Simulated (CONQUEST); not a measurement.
## Single-point calculation at one volume of an equation of state, with input and output: MoTe2

- system: MoTe2 (12 atoms in the cell)
- method: Kohn-Sham DFT of a periodic cell, PBE, PseudoDojo NC PBE, no spin polarisation (CONQUEST 1.3)

The structure derives from an entry of the Crystallography Open Database. It belongs to a series of runs on one base structure; here: volume scaled by 0.94.

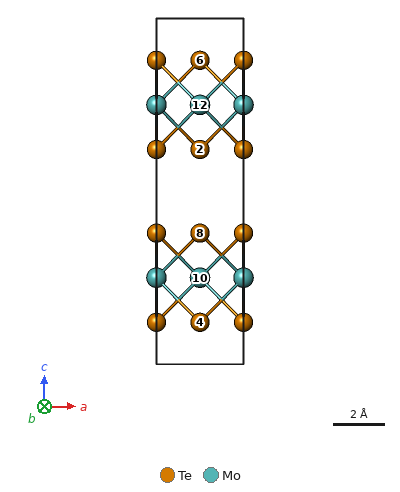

Figure 1. The input geometry (ball-and-stick view of the cell of the calculation, along the b axis; atoms are numbered from 1 in the order of the input).

### Input file
```
IO.Title Te2Mo
IO.Coordinates coords.dat
IO.FractionalAtomicCoords T
IO.Iprint 2
IO.Iprint_init 1
General.NumberOfSpecies 2
General.PseudopotentialType hamann
AtomMove.TypeOfRun static
AtomMove.FullStress T
Grid.PointsAlongX 36
Grid.PointsAlongY 60
Grid.PointsAlongZ 144
DM.SolutionMethod diagon
Diag.MPMesh T
Diag.GammaCentred T
Diag.MPMeshX 8
Diag.MPMeshY 5
Diag.MPMeshZ 2
Diag.kT 0.00183747
minE.SCTolerance 1e-6
SC.MaxIters 100
IO.AtomChargeOutput T
SC.KerkerPreCondition T
SC.KerkerFactor 0.3
SC.LinearMixingFactor 0.3
%block ChemicalSpeciesLabel
1 127.600 Te
2 95.940 Mo
%endblock
```

Hardware: 1 thread of Intel Xeon (Sapphire Rapids), 16 GiB of memory available, shared host.

Run as:
```bash
Conquest
```

### What the program printed
```
Simulation cell dimensions:     6.5127 a0 x    11.2804 a0 x    25.8672 a0

      Atomic coordinates (a0)
         Atom         X         Y         Z  Species
            1    0.0000    3.7601   16.0635        1
            2    3.2564    9.4003   16.0635        1
            3    0.0000    7.5202    3.1299        1
            4    3.2564    1.8801    3.1299        1
            5    0.0000    3.7601   22.7373        1
            6    3.2564    9.4003   22.7373        1
            7    0.0000    7.5202    9.8037        1
            8    3.2564    1.8801    9.8037        1
            9    0.0000    3.7601    6.4668        2
           10    3.2564    9.4003    6.4668        2
           11    0.0000    7.5202   19.4004        2
           12    3.2564    1.8801   19.4004        2

         Monkhorst-Pack mesh:   8 x   5 x   2 gamma-centred
        This calculation includes non-local pseudopotentials,
         with a maximum core radius of      7.91802317

    Job title: Te2Mo
    Job to be run: static calculation

    Ground state search:
      Support functions represented with PAO basis
      1:1 PAO to SF mapping
      Non-spin-polarised electrons
      Solving for the K matrix using diagonalisation
      Using Fermi-Dirac smearing

    Integration grid size:     36 x   60 x  144

    Integration grid spacing:  0.181 a0 x 0.188 a0 x 0.180 a0

    Number of species:  2
    --------------------------------------------------------
    |   #  mass (au)  Charge (e)  SF Rad (a0)  NSF  Label  |
    --------------------------------------------------------
    |   1    127.600      16.000        7.144   14  Te     |
    |   2     95.940      14.000        8.272   13  Mo     |
    --------------------------------------------------------
          SCF tolerance:                 0.00000100
          SCF iterations:               100

    The functional used will be GGA PBE96

           radial cut-off to be used is taken to be max PAO cut-off radius for this species:    6.952265

           greatest ang. mom. for making density from PAOs:  2

           radial cut-off to be used is taken to be max PAO cut-off radius for this species:    7.918023

           greatest ang. mom. for making density from PAOs:  2
    Minimum blocs/proc is     4860. Maximum blocs/proc is     4860
    set_atom_dens: In set_atomic_density, electrons :     184.000000000000
 matrix_size & matrix_size_padH =          164         164

    Screened ion int: energy:    -846.658763013333 Ha

    new_SC_potl: Starting.  Tolerance:  0.10000E-05

    PulayMixSC: Starting Pulay mixing, A_up =  0.300 A_dn =  0.300
    PulayMixSC: Spin non-polarised calculation.
    PulayMixSC: with Kerker preconditioning, q0 =  0.300
          Harris-Foulkes Energy            :     -1119.893739947150607 Ha
          GroundState Energy (E-(1/2)TS)   :     -1119.893741653054121 Ha
          Free Energy (E-TS)               :     -1119.893743358957636 Ha
          DFT Total Energy                 :     -1119.607418042902736 Ha
          Total number of electrons        :       183.999999999986358
    PulayMixSC: Pulay iteration     1 residual:              0.12078E-02
          Harris-Foulkes Energy            :     -1119.853663150811144 Ha
          GroundState Energy (E-(1/2)TS)   :     -1119.853664742702449 Ha
          Free Energy (E-TS)               :     -1119.853666334593754 Ha
          DFT Total Energy                 :     -1119.732104100264223 Ha
          Total number of electrons        :       184.000050699270417
    PulayMixSC: Pulay iteration     2 residual:              0.86805E-03
          Harris-Foulkes Energy            :     -1119.817279381044500 Ha
          GroundState Energy (E-(1/2)TS)   :     -1119.817281935040000 Ha
          Free Energy (E-TS)               :     -1119.817284489035501 Ha
          DFT Total Energy                 :     -1119.783428090710458 Ha
          Total number of electrons        :       184.000163723701633
    PulayMixSC: Pulay iteration     3 residual:              0.31241E-03
          Harris-Foulkes Energy            :     -1119.811393543168379 Ha
          GroundState Energy (E-(1/2)TS)   :     -1119.811395296114824 Ha
          Free Energy (E-TS)               :     -1119.811397049061043 Ha
          DFT Total Energy                 :     -1119.803525001945900 Ha
          Total number of electrons        :       184.000163394740696
    PulayMixSC: Pulay iteration     4 residual:              0.22387E-03
          Harris-Foulkes Energy            :     -1119.809149908770451 Ha
          GroundState Energy (E-(1/2)TS)   :     -1119.809152375287113 Ha
          Free Energy (E-TS)               :     -1119.809154841803547 Ha
          DFT Total Energy                 :     -1119.798967184922731 Ha
          Total number of electrons        :       184.000188765997791
    PulayMixSC: Pulay iteration     5 residual:              0.10479E-03
          Harris-Foulkes Energy            :     -1119.807639897504714 Ha
          GroundState Energy (E-(1/2)TS)   :     -1119.807641977283311 Ha
          Free Energy (E-TS)               :     -1119.807644057061907 Ha
          DFT Total Energy                 :     -1119.806137635273217 Ha
          Total number of electrons        :       184.000165842882950
    PulayMixSC: Pulay iteration     6 residual:              0.43268E-04
          Harris-Foulkes Energy            :     -1119.807611847331373 Ha
          GroundState Energy (E-(1/2)TS)   :     -1119.807613994057647 Ha
          Free Energy (E-TS)               :     -1119.807616140784148 Ha
          DFT Total Energy                 :     -1119.805317415890386 Ha
          Total number of electrons        :       184.000172639089698
    PulayMixSC: Pulay iteration     7 residual:              0.60064E-04
          Harris-Foulkes Energy            :     -1119.807312976673984 Ha
          GroundState Energy (E-(1/2)TS)   :     -1119.807314809081845 Ha
          Free Energy (E-TS)               :     -1119.807316641489706 Ha
          DFT Total Energy                 :     -1119.807206525655829 Ha
          Total number of electrons        :       184.000171268219248
    PulayMixSC: Pulay iteration     8 residual:              0.15688E-04
          Harris-Foulkes Energy            :     -1119.807303627696911 Ha
          GroundState Energy (E-(1/2)TS)   :     -1119.807305453870640 Ha
          Free Energy (E-TS)               :     -1119.807307280044370 Ha
          DFT Total Energy                 :     -1119.807227793454786 Ha
          Total number of electrons        :       184.000172610275655
    PulayMixSC: Pulay iteration     9 residual:              0.13678E-04
          Harris-Foulkes Energy            :     -1119.807291593360787 Ha
          GroundState Energy (E-(1/2)TS)   :     -1119.807293405484870 Ha
          Free Energy (E-TS)               :     -1119.807295217608953 Ha
          DFT Total Energy                 :     -1119.807262878277925 Ha
          Total number of electrons        :       184.000171774577069
    PulayMixSC: Pulay iteration    10 residual:              0.10436E-04
          Harris-Foulkes Energy            :     -1119.807282467511641 Ha
          GroundState Energy (E-(1/2)TS)   :     -1119.807284256329922 Ha
          Free Energy (E-TS)               :     -1119.807286045148203 Ha
          DFT Total Energy                 :     -1119.807280800545868 Ha
          Total number of electrons        :       184.000170143256327
    PulayMixSC: Pulay iteration    11 residual:              0.40831E-05
          Harris-Foulkes Energy            :     -1119.807282349305751 Ha
          GroundState Energy (E-(1/2)TS)   :     -1119.807284136796852 Ha
          Free Energy (E-TS)               :     -1119.807285924288180 Ha
          DFT Total Energy                 :     -1119.807281151053303 Ha
          Total number of electrons        :       184.000169974855879
    PulayMixSC: Pulay iteration    12 residual:              0.35317E-05
          Harris-Foulkes Energy            :     -1119.807281866597350 Ha
          GroundState Energy (E-(1/2)TS)   :     -1119.807283651915668 Ha
          Free Energy (E-TS)               :     -1119.807285437233986 Ha
          DFT Total Energy                 :     -1119.807281709521703 Ha
          Total number of electrons        :       184.000170607918278
    PulayMixSC: Pulay iteration    13 residual:              0.11503E-05
          Harris-Foulkes Energy            :     -1119.807281788617729 Ha
          GroundState Energy (E-(1/2)TS)   :     -1119.807283574983785 Ha
          Free Energy (E-TS)               :     -1119.807285361349614 Ha
          DFT Total Energy                 :     -1119.807281662692731 Ha
          Total number of electrons        :       184.000170787155866
    PulayMixSC: Pulay iteration    14 residual:              0.92881E-06
    PulayMixSC: Reached SCF tolerance of  0.92881E-06 after     14 iterations
      | Number of electrons      =       184.000171
      |* band energy as 2Tr[K.H] =      -202.063226478724800 Ha
      |  screened ion-ion energy =      -846.658763013333214 Ha
      |  Ha correction           =         3.729628726684003 Ha
      |  XC correction           =       -74.814987332308974 Ha
      | GS Energy as E-(1/2)TS   =     -1119.807283574983785 Ha
      | Free Energy as E-TS      =     -1119.807285361349614 Ha
      |* Harris-Foulkes energy   =     -1119.807281788617729 Ha
      |* DFT total energy        =     -1119.807281662692731 Ha
      |  estimated accuracy      =        -0.000000125924998 Ha

    force: Forces on atoms (Ha/a0)
    force:  Atom   X              Y              Z
    force:     1  -0.0000000175  -0.0000605326  -0.0379492934
    force:     2  -0.0000000175  -0.0000605350  -0.0379492934
    force:     3  -0.0000000119   0.0000605356  -0.0379492934
    force:     4  -0.0000000119   0.0000605356  -0.0379492934
    force:     5  -0.0000000121  -0.0000605326   0.0379492934
    force:     6  -0.0000000121  -0.0000605318   0.0379492934
    force:     7  -0.0000000145   0.0000605344   0.0379492934
    force:     8  -0.0000000145   0.0000605344   0.0379492934
    force:     9  -0.0000000037   0.0000404720   0.0000000000
    force:    10  -0.0000000037   0.0000404713  -0.0000000000
    force:    11  -0.0000000038  -0.0000404713   0.0000000000
    force:    12  -0.0000000038  -0.0000404713   0.0000000000

    force: Maximum force :        0.03794929(Ha/a0) on atom         5 in z direction
    force: Force Residual:        0.03098552 Ha/a0
    force: Total stress:        -15.79114696    -0.00000010     0.00000005 GPa
                            -0.00000109   -15.74159438    -0.00000000
                            -0.00000000     0.00000000   -18.52953524
    force: Average pressure:     16.68742553 GPa

    force: Finished force
    get_E_and_F: Change in energy during last step of electronic optimisation:  0.77980E-07

    BIBLIOGRAPHY: Please consider citing the following references in the conquest.bib file

    CONQUEST:         Bowler2002pt, Miyazaki2004, Nakata2020
    Basis:            Bowler2019
    DM:               Bowler:2006xr
    Pseudopotentials: Hamann2013, Bowler2019
    XC functional:    Perdew1996
```

### File coords.dat
```
    6.5127140336     0.0000000000     0.0000000000
    0.0000000000    11.2803516010     0.0000000000
    0.0000000000     0.0000000000    25.8672221076
12
  0.0000000000   0.3333333330   0.6210000000 1 T T T
  0.5000000000   0.8333333330   0.6210000000 1 T T T
  0.0000000000   0.6666666670   0.1210000000 1 T T T
  0.5000000000   0.1666666670   0.1210000000 1 T T T
  0.0000000000   0.3333333330   0.8790000000 1 T T T
  0.5000000000   0.8333333330   0.8790000000 1 T T T
  0.0000000000   0.6666666670   0.3790000000 1 T T T
  0.5000000000   0.1666666670   0.3790000000 1 T T T
  0.0000000000   0.3333333330   0.2500000000 2 T T T
  0.5000000000   0.8333333330   0.2500000000 2 T T T
  0.0000000000   0.6666666670   0.7500000000 2 T T T
  0.5000000000   0.1666666670   0.7500000000 2 T T T
```

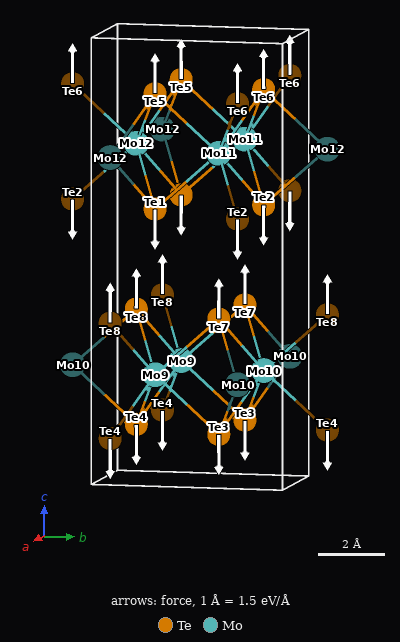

Figure 2. Forces on the atoms as white arrows (ball-and-stick view of the cell of the calculation, seen slightly off an axis; neighbours outside the cell are drawn fainter; atoms are numbered from 1 in the order of the input); the smallest are left out. The largest act on all 8 Te atoms (1.95 eV/Å). The geometry is not a stationary point of this energy.

### Summary

| quantity | value |
| --- | --- |
| outcome | converged |
| space group (tolerance 0.01 Å) | P6₃/mmc (194) |
| electrons treated | 184 |
| free energy | −30471.5086 eV |
| Fermi energy | −4.273 eV |
| gap on the k-point mesh | 0.65 eV |
| pressure | 16.69 GPa |
| largest force (length of the vector) | 1.951 eV/Å |
| wall time | 4 min |
| peak memory | 1.9 GiB |

### Notes

Points of doubt noted for this run: small atomic basis. The cell is under a pressure of 16.7 GPa at this level, so it is not at its equilibrium volume.
